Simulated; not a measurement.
Single-point calculation of ZnAu

The run: single-point calculation of ZnAu (P4mm, 2 atoms in the cell). Method and program: DFT PBEsol, scalar-relativistic, plane waves, PAW, no spin polarisation.

The structure derives from an entry of the Crystallography Open Database. It belongs to a series of runs on one base structure; here: atom 2 (Au) moved by (-0.150, +0.000) A along x and z. Figures and captions count atoms from 1; the log counts them from 0 in places.

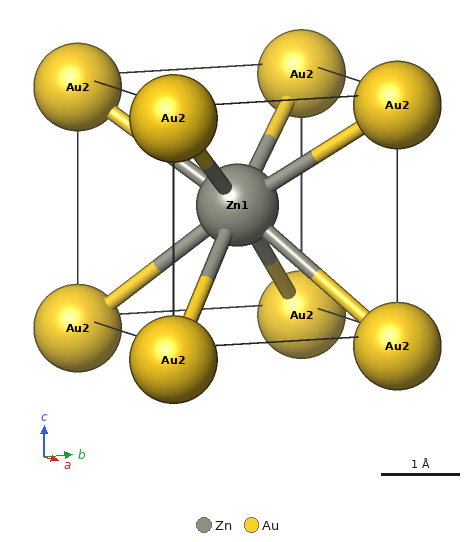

*The input geometry (ball-and-stick view of the cell of the calculation, set on other vectors, seen slightly off an axis; atoms are numbered from 1 in the order of the input). An atom can appear more than once, as a periodic image.*

Near neighbours in the periodic cell (some may lie outside the picture): Zn has 8 Au at 2.64 to 2.81 Å; Au has 8 Zn at 2.64 to 2.81 Å.

The input
```yaml
crystal:
  lattice:
    - [3.147, 0.0, 0.0]
    - [0.0, 3.147, 0.0]
    - [0.0, 0.0, 3.147]
  atoms:
    - { symbol: Zn, position: [0.5, 0.5, 0.5] }
    - { symbol: Au, position: [-0.0476644423, 0.0, 0.0] }
basis:
  ecutwfc: 420
kpoints:
  mp_grid: { grid: [16, 16, 16] }
hamiltonian:
  xc: pbesol
scf:
  occupations: { method: gaussian, width: 0.15 }
output:
  forces: true
  stress: true
  eigenvalues: true
  write_density: true
  write_potential: true
  elf: true
  volumetric_format: npy
```

Run as:
```bash
dft run input.yaml --threads 1 --pin off --max-ram 2560MiB --backend cpu --events-out ev --progress --plain --runs-dir out
```

Log
```
Engine: dft, aarch64-unknown-linux-gnu
Pseudopotentials: kind: paw
Pseudopotential: Zn, paw, valence charge 12, recommended cutoff 420 eV (normal), Zn.paw
Pseudopotential: Au, paw, valence charge 19, recommended cutoff 420 eV (normal), Au.paw
Functional definition: PBEsol
  exchange = pbesol_x
  correlation = pbesol_c
Crystal: 2 atoms, lattice volume = 31.167 Å³
Basis set: ecut = 420 eV, 619 PW (Γ), exchange–correlation on 48×48×48 points (8 copies of the dense FFT grid, shifted against one another)
Bands: 20, of which v1, the nominal top of the filled ones, is band 16 counted from 1 (15 counted from 0)
Symmetry: 8 space group operations
Space group: P4mm (ITA 99), of the structure as read, at distance tolerance 3.1e-5 Å
k-points: 405 of 4096 (time reversal used)
Non-local potential: Zn, projectors of the file, l = 0: 2, l = 1: 2, l = 2: 3, l = 3: 1
Non-local potential: Au, projectors of the file, l = 0: 3, l = 1: 2, l = 2: 2, l = 3: 1
PAW form: soft (Blöchl's): semilocal exchange-correlation on the pseudo side does not see the compensation charge
PAW frozen core: Zn, regenerated for the run's functional, and the local potential with it (the file was generated under x = pbe(κ = 0.804, μ = 0.2195149727645171), c = pbe(β = 0.06672455060314922))
PAW frozen core: Au, regenerated for the run's functional, and the local potential with it (the file was generated under x = pbe(κ = 0.804, μ = 0.2195149727645171), c = pbe(β = 0.06672455060314922))
PAW one-centre angular grid: Zn, 590 points (default); XC on 64 Gauss nodes
PAW one-centre angular grid: Au, 590 points (default); XC on 64 Gauss nodes
Initial density: superposition of atomic densities (neutral atoms: chi_scale 0, normalization atom), corrected by the library's trained network
Initial wavefunctions: pseudopotential atomic-orbital guess
Functional: x = pbesol(κ = 0.804, μ = 0.12345679012345678), c = pbesol(β = 0.046)
SCF iter   1: F=—  HF=-16288.416193 eV  |F-HF|=—  |Δ(HF+E_count)|=         —  Δρ=5.06e-3  dr2=4.88e-3  ethr=1.77e-3  ⟨swp⟩=5.0  Hψ=33564  notcnv=0
preconditioner: auto → none  [metal: Δε(μ)=0.029 eV  Ē_g=12.662 eV  σ=0.150 eV  W_gap=0.11  n_scr=6 (ndim 8)  ℏωp=31.9 eV  f_vac=0.000  D(μ)=0.45/eV (n_scr^D=0)  sad-step TF]
SCF iter   2: F=—  HF=-16288.415909 eV  |F-HF|=—  |Δ(HF+E_count)|=   2.85e-4  Δρ=1.48e-3  dr2=4.83e-4  ethr=1.58e-5  ⟨swp⟩=2.0  Hψ=15652  notcnv=0
SCF iter   3: F=—  HF=-16288.415756 eV  |F-HF|=—  |Δ(HF+E_count)|=   1.53e-4  Δρ=1.26e-3  dr2=3.67e-4  ethr=1.56e-6  ⟨swp⟩=2.0  Hψ=12635  notcnv=0
SCF iter   4: F=—  HF=-16288.415662 eV  |F-HF|=—  |Δ(HF+E_count)|=   9.34e-5  Δρ=3.90e-4  dr2=1.96e-5  ethr=1.18e-6  ⟨swp⟩=2.0  Hψ=12180  notcnv=0
SCF iter   5: F=—  HF=-16288.415653 eV  |F-HF|=—  |Δ(HF+E_count)|=   8.76e-6  Δρ=8.78e-5  dr2=5.66e-7  ethr=6.33e-8  ⟨swp⟩=2.0  Hψ=12106  notcnv=0
SCF iter   6: F=-16288.415654 eV  HF=-16288.415655 eV  |F-HF|=1.10e-8  |Δ(HF+E_count)|=   1.02e-6  Δρ=1.36e-5  dr2=3.22e-8  ethr=3.23e-10  ⟨swp⟩=9.4  Hψ=65708  notcnv=0
SCF 1 converged in 6 iterations: F = -16288.415654 eV  dr2 = 3.22e-8
  Residual-converged pass: ⟨swp⟩=1.0  Hψ=9739  notcnv=0  max |occ|·‖R‖ = 7.1e-9 eV (tolerance 1.0e-8 eV)  dr2=3.22e-8  dr2_onsite=4.28e-9  max |Δocc| = 7.6e-13
  greatest PAW one-centre occupation: 1.001 electrons in one spin orbital (limit 2), on the Au atom at site 1 (counted from 0), in its partial waves of l = 0
SCF converged after 6 iterations
Free energy (F): -16288.415654 eV
Harris-Foulkes:  -16288.415655 eV  (|F-HF|=1.10e-8)
Internal energy: -16288.410621 eV  (E = F + TS)
E sigma→0 (E₀):  -16288.413138 eV
Entropy (-TS):   -0.005034 eV (-2.517 meV/atom)
Fermi energy:    16.863063 eV
--- Per-component energies (eV) ---
  E_band       = -172.171882
  E_kinetic    = 736.384536
  E_local      = -3263.404628  (includes V_loc(G=0)·N_el)
  E_nonlocal   = 690.533580
  E_hartree    = 1375.458144
  E_xc         = -363.261963
  E_vxc        = -328.460711  (∫ρ·V_xc dr)
  E_paw        = -11355.442909  (= ΣΔE_a)
  E_vpaw       = -758.145558  (= ΣTr[D̂ρ^β])
  E_aug_tail   = 0.001045  (compensation charges beyond the density's cutoff)
  E_ewald      = -4109.785261
  E_core_change = 1.106834  (= ΣΔE_core)
  E_smearing   = -0.005034  (= −TS)
  E_closure    = -0.000000  (closes the sum)
  Σ components = -16288.415654   (vs F -16288.415654, Δ=0.00e0)
--- Forces (eV/Å), atoms counted from 1 ---
  atom   1  Zn    -0.50179368    -0.00000000     0.00000000
  atom   2  Au     0.50146199     0.00000000     0.00000000
  max |Σ_I F_I| component: 3.32e-4 eV/Å
--- Stress (GPa, compression-positive) ---
       -1.948143      -0.000000       0.000000
       -0.000000      -0.991128       0.000000
        0.000000       0.000000      -0.991128
  P = ⅓ Tr σ = -1.3101 GPa (-13.101 kbar)
--- Band table (eV; the first three rows and the last of 405) ---
  k-point 0: bands = ["-89.3464", "-40.7197", "-40.7197", "-40.7122", "6.2068", "8.7479", "8.7898", "9.4544", "9.4835", "9.4835", "11.4177", "11.4764", "13.1360", "13.1360", "13.1575", "21.8245", "21.8245", "21.9436", "25.6624", "28.8491"]
  k-point 1: bands = ["-89.3464", "-40.7212", "-40.7196", "-40.7121", "6.2766", "8.7676", "8.8056", "9.4533", "9.4828", "9.4885", "11.4119", "11.4894", "13.0862", "13.1013", "13.1337", "21.2409", "21.9575", "22.0779", "26.0293", "28.7999"]
  k-point 2: bands = ["-89.3463", "-40.7257", "-40.7192", "-40.7118", "6.4838", "8.8202", "8.8544", "9.4507", "9.4810", "9.5025", "11.3846", "11.5365", "12.9488", "12.9529", "13.1206", "20.0249", "22.3428", "22.4476", "26.5651", "28.5982"]
  k-point 404: bands = ["-89.3436", "-40.7534", "-40.7534", "-40.7458", "9.1942", "9.2036", "9.2036", "9.8226", "9.8239", "10.3940", "10.4383", "10.4383", "13.7804", "13.7876", "18.2677", "20.4172", "20.4482", "20.4482", "20.6137", "22.7984"]
```

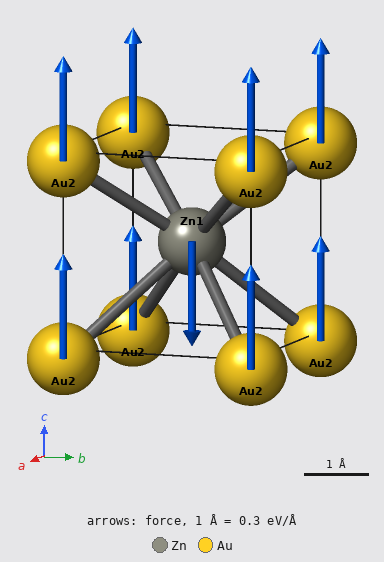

*Forces on the atoms as blue arrows (ball-and-stick view of the cell of the calculation, set on other vectors, seen slightly off an axis; atoms are numbered from 1 in the order of the input).*

The largest act on Zn1 (0.50 eV/Å); Au2 (0.50 eV/Å). The geometry is not a stationary point of this energy.

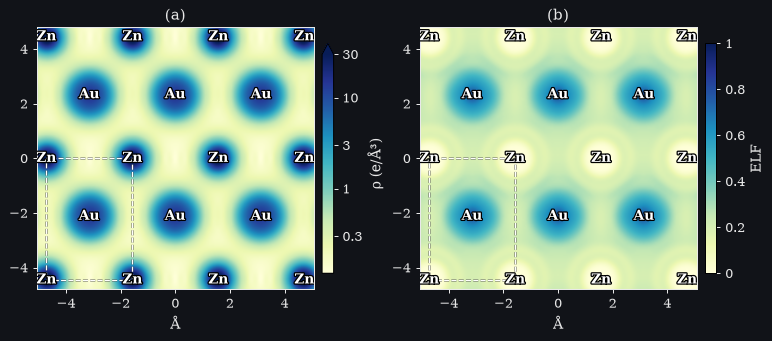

*(a) valence charge density (pseudo); (b) ELF on the (011) plane of the conventional cell.*

The section cuts through Zn and Au sites. Zn–Au (2.64 Å): ρ at the midpoint is about 0.34 e/Å³; the ELF is about 0.30 at the midpoint; no localised pair between them. Zn–Au (2.81 Å): the density is about 0.25 e/Å³ at the midpoint; the ELF is about 0.25 at the midpoint; no shared electron pair. Away from the nuclei the density in this plane falls to 0.12 e/Å³ at its lowest. The strong features right at Au lie inside the PAW spheres (semicore, d or f shells) and say nothing about bonding. The fields are those of the smooth PAW valence density.

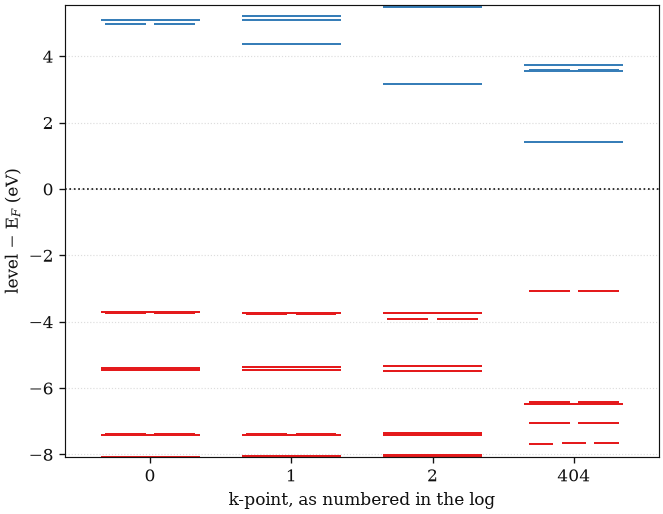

*Kohn–Sham levels near the Fermi level (dotted) at the few k-points that the log prints; levels within 0.02 eV of each other stand side by side.*

The system is metallic on the full mesh.

Key numbers

```csv
quantity,value
outcome,converged
space group (tolerance 0.01 Å),P4mm (99)
electrons treated,31
free energy,−16288.4157 eV
Fermi energy,16.863 eV
gap on the k-point mesh,none (metallic)
pressure,−1.31 GPa
largest force (length of the vector),0.502 eV/Å
hardware,"1 thread of Arm Neoverse V2, 24 GiB of memory available, shared host"
wall time,28 s
peak memory,0.51 GiB
```

Remarks

Spin–orbit coupling is left out, which matters for Au.
